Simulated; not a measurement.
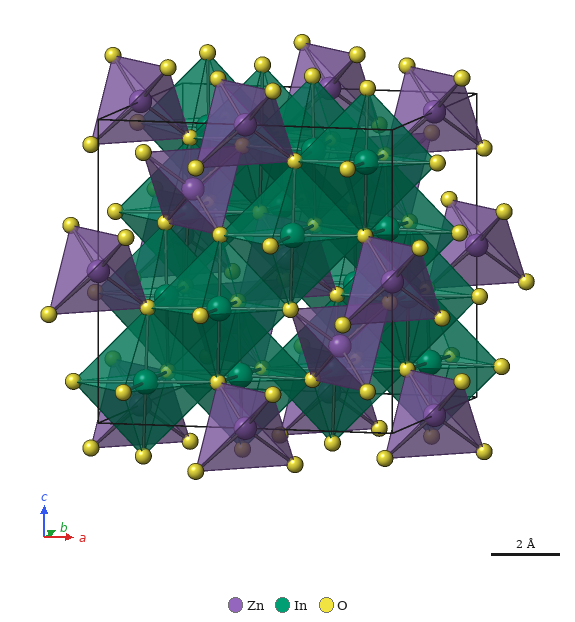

Figure 1. The structure as given in the input (polyhedral view of the cell 4 times as large as that of the calculation, set on its symmetry axes, seen slightly off an axis; polyhedra are completed across the faces of the cell).

# Field-gradient calculation, with input and output: ZnIn$_{2}$O$_{4}$

ZnIn$_{2}$O$_{4}$ (Fd-3m, 14 atoms in the cell), computed with DFT, PBE, plane waves, PAW, no spin polarisation.

The structure derives from a Materials Project entry.

### Output
```
In: output.efg is read without spin–orbit coupling, which moves field gradients at and beside such atoms by some per cent and up to a factor of two; PAW files take it under magnetization.noncollinear and magnetization.spin_orbit
Engine: dft, x86_64-unknown-linux-gnu
Pseudopotentials: kind: paw
Pseudopotential: Zn, paw, valence charge 12, recommended cutoff 420 eV (normal), Zn.paw
Pseudopotential: In, paw, valence charge 13, recommended cutoff 420 eV (normal), In.paw
Pseudopotential: O, paw, valence charge 6, recommended cutoff 420 eV (normal), O.paw
Functional definition: PBE
  parameter kappa = 0.804
  parameter beta = 0.06672455060314922
  exchange = pbe_x(kappa = kappa, mu = beta*pi^2/3)
  correlation = pbe_c(beta = beta)
Crystal: 14 atoms, lattice volume = 185.622 Å³
Basis set: ecut = 420 eV, 3695 PW (Γ), exchange–correlation on 90×90×90 points (8 copies of the dense FFT grid, shifted against one another)
Bands: 76, of which v1, the nominal top of the filled ones, is band 62 counted from 1 (61 counted from 0)
Symmetry: 48 space group operations
Space group: Fd-3m (ITA 227), of the structure as read, at distance tolerance 5.7e-5 Å
k-points: 8 of 64
Non-local potential: Zn, projectors of the file, l = 0: 2, l = 1: 2, l = 2: 3, l = 3: 1
Non-local potential: In, projectors of the file, l = 0: 2, l = 1: 2, l = 2: 2, l = 3: 2
Non-local potential: O, projectors of the file, l = 0: 2, l = 1: 2, l = 2: 1
PAW form: soft (Blöchl's): semilocal exchange-correlation on the pseudo side does not see the compensation charge
PAW one-centre angular grid: Zn, 590 points (default); XC on 64 Gauss nodes
PAW one-centre angular grid: In, 590 points (default); XC on 64 Gauss nodes
PAW one-centre angular grid: O, 110 points (default); XC on 64 Gauss nodes
Initial density: superposition of atomic densities (neutral atoms: chi_scale 0, normalization atom), corrected by the library's trained network
Initial wavefunctions: pseudopotential atomic-orbital guess
Functional: x = pbe(κ = 0.804, μ = 0.2195149727645171), c = pbe(β = 0.06672455060314922)
SCF iter   1: F=—  HF=-33570.009688 eV  |F-HF|=—  |Δ(HF+E_count)|=         —  Δρ=1.36e-3  dr2=2.48e-3  ethr=1.77e-3  ⟨swp⟩=5.9  Hψ=2494  notcnv=0  defer=3
preconditioner: auto → Resta (q_TF=auto, 2.551 Å⁻¹)  ε∞=5.1  [insulator: Δε(μ)=1.161 eV  Ē_g=14.984 eV  σ=0.020 eV  W_gap=1.00  n_scr=58 (ndim 4)  ℏωp=30.3 eV  f_vac=0.045  D(μ)=0.00/eV (n_scr^D=0)  ε∞_Penn≈5.1]
SCF iter   2: F=—  HF=-33570.010262 eV  |F-HF|=—  |Δ(HF+E_count)|=   5.75e-4  Δρ=9.77e-4  dr2=1.12e-3  ethr=2.00e-6  ⟨swp⟩=2.1  Hψ=1135  notcnv=0  defer=47
SCF iter   3: F=—  HF=-33570.011086 eV  |F-HF|=—  |Δ(HF+E_count)|=   8.23e-4  Δρ=3.28e-4  dr2=1.23e-4  ethr=9.06e-7  ⟨swp⟩=2.0  Hψ=980  notcnv=0  defer=47
SCF iter   4: F=—  HF=-33570.011197 eV  |F-HF|=—  |Δ(HF+E_count)|=   1.11e-4  Δρ=1.61e-4  dr2=3.90e-5  ethr=9.96e-8  ⟨swp⟩=2.0  Hψ=782  notcnv=0  defer=47
SCF iter   5: F=—  HF=-33570.011336 eV  |F-HF|=—  |Δ(HF+E_count)|=   1.39e-4  Δρ=4.53e-5  dr2=4.43e-6  ethr=3.14e-8  ⟨swp⟩=2.0  Hψ=1036  notcnv=0  defer=47
SCF iter   6: F=—  HF=-33570.011336 eV  |F-HF|=—  |Δ(HF+E_count)|=   5.19e-7  Δρ=2.59e-5  dr2=7.86e-7  ethr=3.58e-9  ⟨swp⟩=2.0  Hψ=827  notcnv=0  defer=47
SCF iter   7: F=—  HF=-33570.011336 eV  |F-HF|=—  |Δ(HF+E_count)|=   3.95e-7  Δρ=9.94e-6  dr2=1.41e-7  ethr=6.34e-10  ⟨swp⟩=2.0  Hψ=801  notcnv=0  defer=47
SCF iter   8: F=-33570.011336 eV  HF=-33570.011336 eV  |F-HF|=2.05e-8  |Δ(HF+E_count)|=   2.07e-7  Δρ=5.20e-6  dr2=3.91e-8  ethr=8.06e-11  ⟨swp⟩=9.4  Hψ=2477  notcnv=0
SCF 1 converged in 8 iterations: F = -33570.011336 eV  dr2 = 3.91e-8
  greatest PAW one-centre occupation: 0.990 electrons in one spin orbital (limit 2), on the In atom at site 3 (counted from 0), in its partial waves of l = 2
SCF converged after 8 iterations
Free energy (F): -33570.011336 eV
Harris-Foulkes:  -33570.011336 eV  (|F-HF|=2.05e-8)
Internal energy: -33570.011336 eV  (E = F + TS)
E sigma→0 (E₀):  -33570.011336 eV
Fermi energy:    8.037486 eV
--- Per-component energies (eV) ---
  E_band       = -6.044086
  E_kinetic    = 2635.495166
  E_local      = -10338.285766  (includes V_loc(G=0)·N_el)
  E_nonlocal   = 3109.397298
  E_hartree    = 4087.167515
  E_xc         = -1714.973921
  E_vxc        = -1241.903957  (∫ρ·V_xc dr)
  E_paw        = -21573.173741  (= ΣΔE_a)
  E_vpaw       = -2345.090825  (= ΣTr[D̂ρ^β])
  E_aug_tail   = 0.018463  (compensation charges beyond the density's cutoff)
  E_ewald      = -9775.656351
  E_smearing   = -0.000000  (= −TS)
  E_closure    = -0.000000  (closes the sum)
  Σ components = -33570.011336   (vs F -33570.011336, Δ=0.00e0)
--- Forces (eV/Å), atoms counted from 1 ---
  atom   1  Zn    -0.00000000    -0.00000000    -0.00000000
  atom   2  Zn    -0.00000000     0.00000000     0.00000000
  atom   3  In     0.00000000    -0.00000000    -0.00000000
  atom   4  In     0.00000000    -0.00000000     0.00000000
  atom   5  In     0.00000000    -0.00000000    -0.00000000
  atom   6  In     0.00000000    -0.00000000     0.00000000
  atom   7  O      0.01140459     0.01140459     0.01140459
  atom   8  O      0.01140459    -0.01140459    -0.01140459
  atom   9  O     -0.01140459     0.01140459    -0.01140459
  atom  10  O     -0.01140459    -0.01140459     0.01140459
  atom  11  O      0.01140459     0.01140459    -0.01140459
  atom  12  O      0.01140459    -0.01140459     0.01140459
  atom  13  O     -0.01140459    -0.01140459    -0.01140459
  atom  14  O     -0.01140459     0.01140459     0.01140459
  max |Σ_I F_I| component: 2.95e-17 eV/Å
--- Stress (GPa, compression-positive) ---
       -0.550598      -0.000000      -0.000000
       -0.000000      -0.550598      -0.000000
       -0.000000      -0.000000      -0.550598
  P = ⅓ Tr σ = -0.5506 GPa (-5.506 kbar)
--- PAW observables at the nuclei: V_zz in 10²¹ V/m², potentials from the cell's mean, atoms counted from 1 ---
  atom   1  Zn V_zz =    +0.000000   η = 0.0000   by run symmetry: forbidden   C_q = +0.0000 MHz
            electrostatic potential = -3945.947272 V   contact ρ = none
  atom   2  Zn V_zz =    +0.000000   η = 0.0000   by run symmetry: forbidden   C_q = +0.0000 MHz
            electrostatic potential = -3945.947272 V   contact ρ = none
  atom   3  In V_zz =    -2.417212   η = 0.0000   by run symmetry: allowed   C_q = -45.1218 MHz
            electrostatic potential = -7939.554220 V   contact ρ = none
  atom   4  In V_zz =    -2.417212   η = 0.0000   by run symmetry: allowed   C_q = -45.1218 MHz
            electrostatic potential = -7939.554220 V   contact ρ = none
  atom   5  In V_zz =    -2.417212   η = 0.0000   by run symmetry: allowed   C_q = -45.1218 MHz
            electrostatic potential = -7939.554220 V   contact ρ = none
  atom   6  In V_zz =    -2.417212   η = 0.0000   by run symmetry: allowed   C_q = -45.1218 MHz
            electrostatic potential = -7939.554220 V   contact ρ = none
  atom   7  O  V_zz =    +3.818406   η = 0.0000   by run symmetry: allowed   C_q = -2.3618 MHz
            electrostatic potential = -625.449860 V   contact ρ = none
  atom   8  O  V_zz =    +3.818406   η = 0.0000   by run symmetry: allowed   C_q = -2.3618 MHz
            electrostatic potential = -625.449860 V   contact ρ = none
  atom   9  O  V_zz =    +3.818406   η = 0.0000   by run symmetry: allowed   C_q = -2.3618 MHz
            electrostatic potential = -625.449860 V   contact ρ = none
  atom  10  O  V_zz =    +3.818406   η = 0.0000   by run symmetry: allowed   C_q = -2.3618 MHz
            electrostatic potential = -625.449860 V   contact ρ = none
  atom  11  O  V_zz =    +3.818406   η = 0.0000   by run symmetry: allowed   C_q = -2.3618 MHz
            electrostatic potential = -625.449860 V   contact ρ = none
  atom  12  O  V_zz =    +3.818406   η = 0.0000   by run symmetry: allowed   C_q = -2.3618 MHz
            electrostatic potential = -625.449860 V   contact ρ = none
  atom  13  O  V_zz =    +3.818406   η = 0.0000   by run symmetry: allowed   C_q = -2.3618 MHz
            electrostatic potential = -625.449860 V   contact ρ = none
  atom  14  O  V_zz =    +3.818406   η = 0.0000   by run symmetry: allowed   C_q = -2.3618 MHz
            electrostatic potential = -625.449860 V   contact ρ = none
--- Band table (eV; the first three rows and the last of 8) ---
  k-point 0: bands = ["-9.9380", "-9.3448", "-9.3448", "-9.3448", "-9.0050", "-8.8550", "-8.8550", "-8.8550", "-5.1716", "-5.0292", "-5.0292", "-4.8106", "-4.8106", "-4.8106", "-4.7259", "-4.7259", "-4.7259", "-4.6055", "-4.6055", "-4.5715", "-4.5715", "-4.5715", "-4.3759", "-4.3759", "-4.3759", "-3.7874", "-3.7874", "-3.7874", "2.1665", "2.4823", "2.7345", "2.7345", "2.7345", "2.8139", "2.8139", "3.0390", "3.0390", "3.0390", "3.1555", "3.1555", "3.1555", "3.3558", "3.3558", "4.3851", "4.3851", "5.4399", "5.4399", "5.4399", "5.8113", "5.8113", "5.8113", "6.9722", "6.9722", "6.9722", "7.1018", "7.1018", "7.1018", "7.3108", "7.3108", "7.3108", "7.4101", "7.4101", "8.5892", "12.0040", "12.8159", "12.8159", "12.8159", "13.8429", "13.8429", "13.8429", "15.1445", "16.7055", "16.7055", "16.7055", "17.1839", "18.1053"]
  k-point 1: bands = ["-9.8248", "-9.3580", "-9.2936", "-9.2936", "-9.0956", "-8.9224", "-8.9224", "-8.8948", "-5.1083", "-4.9782", "-4.9782", "-4.7989", "-4.7759", "-4.7759", "-4.7272", "-4.6727", "-4.6727", "-4.6325", "-4.5779", "-4.5779", "-4.5673", "-4.5673", "-4.4306", "-4.4306", "-4.3758", "-3.9210", "-3.9210", "-3.8117", "2.2181", "2.3570", "2.6292", "2.6292", "2.8036", "2.9639", "2.9639", "3.1766", "3.1766", "3.2559", "3.2559", "3.3465", "3.3465", "3.4343", "3.4981", "4.4303", "4.4303", "5.1765", "5.4005", "5.4005", "5.7846", "5.7846", "5.9089", "5.9090", "6.5426", "6.8354", "6.8354", "6.8798", "6.8798", "7.1063", "7.1063", "7.1896", "7.3954", "7.3954", "9.7710", "12.3274", "13.2100", "13.2100", "13.2139", "13.6909", "14.4290", "14.4290", "15.3150", "16.6309", "16.6309", "16.7823", "17.3322", "18.0001"]
  k-point 2: bands = ["-9.6398", "-9.3446", "-9.3213", "-9.2129", "-9.2129", "-9.0190", "-9.0190", "-8.8974", "-5.0241", "-4.9360", "-4.9360", "-4.7653", "-4.7388", "-4.7286", "-4.6752", "-4.6752", "-4.6592", "-4.6592", "-4.5995", "-4.5995", "-4.5569", "-4.5569", "-4.3864", "-4.3864", "-4.3759", "-4.1273", "-4.1273", "-3.8340", "2.2433", "2.2967", "2.6108", "2.6108", "2.9750", "2.9750", "3.0372", "3.2079", "3.2079", "3.2912", "3.2912", "3.5617", "3.7445", "3.7445", "4.2069", "4.2069", "4.3168", "4.7537", "5.1433", "5.4875", "5.4875", "5.8265", "5.8625", "5.8625", "6.0284", "6.5009", "6.5009", "6.5638", "6.5638", "7.0367", "7.0367", "7.0460", "7.4188", "7.4188", "11.2383", "11.5590", "13.6640", "13.6640", "13.8737", "13.9022", "15.0771", "15.0771", "15.4428", "17.0032", "17.0032", "17.0199", "17.0864", "17.0864"]
  k-point 7: bands = ["-9.4343", "-9.4343", "-9.2657", "-9.2657", "-9.1099", "-9.1099", "-9.0419", "-9.0419", "-4.8913", "-4.8913", "-4.8458", "-4.8458", "-4.7958", "-4.7958", "-4.6567", "-4.6567", "-4.6316", "-4.6316", "-4.5842", "-4.5842", "-4.5264", "-4.5264", "-4.4837", "-4.4837", "-4.2384", "-4.2384", "-4.0372", "-4.0372", "2.2306", "2.2306", "2.7308", "2.7308", "2.9614", "2.9614", "3.1869", "3.1869", "3.1933", "3.1933", "3.5241", "3.5241", "4.1366", "4.1366", "4.3274", "4.3274", "4.7822", "4.7822", "4.9512", "4.9512", "5.0666", "5.0666", "6.1166", "6.1166", "6.1199", "6.1199", "6.5066", "6.5066", "6.6857", "6.6857", "6.7404", "6.7404", "7.2617", "7.2617", "12.3433", "12.3433", "12.8728", "12.8728", "14.3826", "14.3826", "16.1112", "16.1112", "16.1887", "16.1887", "16.4738", "16.4738", "17.4642", "17.4642"]
--- Löwdin populations: 14 sites ---
  site symbol       q [e]
     0     Zn     10.5251
     1     Zn     10.5251
     2     In     11.9018
     3     In     11.9018
     4     In     11.9018
     5     In     11.9018
     6      O      6.8467
     7      O      6.8467
     8      O      6.8467
     9      O      6.8467
    10      O      6.8467
    11      O      6.8467
    12      O      6.8467
    13      O      6.8467
  spilling = 0.004586 (of n_electrons = 124.000000)
```

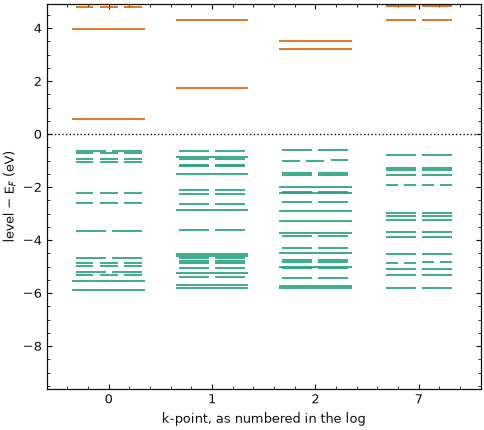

Figure 2. Kohn–Sham levels near the Fermi level (dotted) at the few k-points that the log prints; levels within 0.02 eV of each other stand side by side. Among these points the highest filled and lowest empty levels are 1.17 eV apart, which is the gap on the mesh.

The run was set up as follows.

### Input file
```yaml
crystal:
  lattice:
    - [0.0, 4.52758, 4.52758]
    - [4.52758, 0.0, 4.52758]
    - [4.52758, 4.52758, 0.0]
  atoms:
    - { symbol: Zn, position: [0.75, 0.75, 0.75] }
    - { symbol: Zn, position: [0.5, 0.5, 0.5] }
    - { symbol: In, position: [0.125, 0.125, 0.625] }
    - { symbol: In, position: [0.125, 0.625, 0.125] }
    - { symbol: In, position: [0.625, 0.125, 0.125] }
    - { symbol: In, position: [0.125, 0.125, 0.125] }
    - { symbol: O, position: [0.881105, 0.881105, 0.881105] }
    - { symbol: O, position: [0.356685, 0.881105, 0.881105] }
    - { symbol: O, position: [0.881105, 0.356685, 0.881105] }
    - { symbol: O, position: [0.881105, 0.881105, 0.356685] }
    - { symbol: O, position: [0.368895, 0.368895, 0.893315] }
    - { symbol: O, position: [0.368895, 0.893315, 0.368895] }
    - { symbol: O, position: [0.368895, 0.368895, 0.368895] }
    - { symbol: O, position: [0.893315, 0.368895, 0.368895] }
kpoints:
  mp_grid: { grid: [4, 4, 4] }
scf:
  occupations: { method: fermi_dirac, width: 0.02 }
  lower_state_search: "off"
  mixing: { algorithm: msr1, beta: 0.2, ndim: 4 }
hamiltonian:
  xc: pbe
  pseudopotentials: { kind: paw, frozen_core: stored }
output:
  forces: true
  stress: true
  populations: true
  efg: { quadrupole_moments_barn: { Zn: 0.122, In: 0.772, O: -0.02558 } }
```

Run as:
```bash
dft run input.yaml --threads 1 --pin off --max-ram 3072MiB --backend cpu --events-out ev --progress --plain --runs-dir out
```

### Key numbers

- outcome: converged
- space group (tolerance 0.01 Å): Fd-3m (227)
- electrons treated: 124
- free energy: −33570.0113 eV
- Fermi energy: 8.037 eV
- gap on the k-point mesh: 1.17 eV
- pressure: −0.55 GPa
- field gradient V_zz (10²¹ V/m²): Zn 0.0000, Zn 0.0000, In −2.42, In −2.42, In −2.42, In −2.42, O 3.82, O 3.82 (the first 8 of 14 sites)
- largest force (length of the vector), held atoms and coordinates included: 0.020 eV/Å
- hardware: 1 thread of Intel Xeon (Granite Rapids), 64 GiB of memory available, shared host
- wall time: 7.1 s
- peak memory: 0.54 GiB

### Remarks

Settings chosen away from the usual ones: scf.lower_state_search = "off", scf.mixing.algorithm = "msr1", scf.mixing.beta = 0.2, scf.mixing.ndim = 4. Warnings of the run: the field gradients leave out spin–orbit coupling.
